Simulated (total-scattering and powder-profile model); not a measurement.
# How small crystallites broaden the lines of Li₄Ca₂MgSi₂N₆

Li₄Ca₂MgSi₂N₆ in the monoclinic space group C2/m; a = 5.928 Å, b = 9.826 Å, c = 5.643 Å and β = 94.9° (computed by DFT). The lines were simulated for Cu Kα₁ and Kα₂ radiation with everything equal but the crystallites: large ones, ones of 100 nm and 12 nm, and ones with a microstrain of 0.1 %. The left panel shows the shape that the simulation gives one line, without its neighbours; the right one shows the widths of all lines. All widths are those of the Kα₁ line alone; the Kα₂ line beside it widens the peak that is measured.

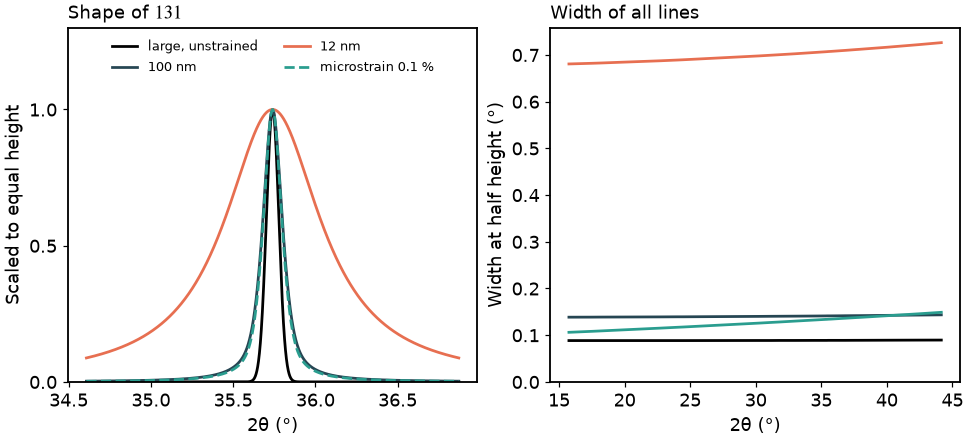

(131) at 35.7° is 0.089° wide for large, unstrained crystallites, which is the instrument's share, and 0.708° for crystallites of 12 nm. Scherrer's formula D = 0.9λ/(β cos θ), with the difference of 0.619° as β, gives 13.5 nm against the 12 nm put in; the two widths don't simply add, since the instrument's part is Gaussian and that of the size Lorentzian. Microstrain, a spread of the lattice constants, broadens lines by 4ε tan θ and so acts most at high angles (0.106° to 0.149° wide over this range at 0.1 %), while the size broadens them by 1/cos θ, nearly evenly at low angles. That difference tells the two apart. Whether Li₄Ca₂MgSi₂N₆ takes this structure at room conditions isn't tested here.
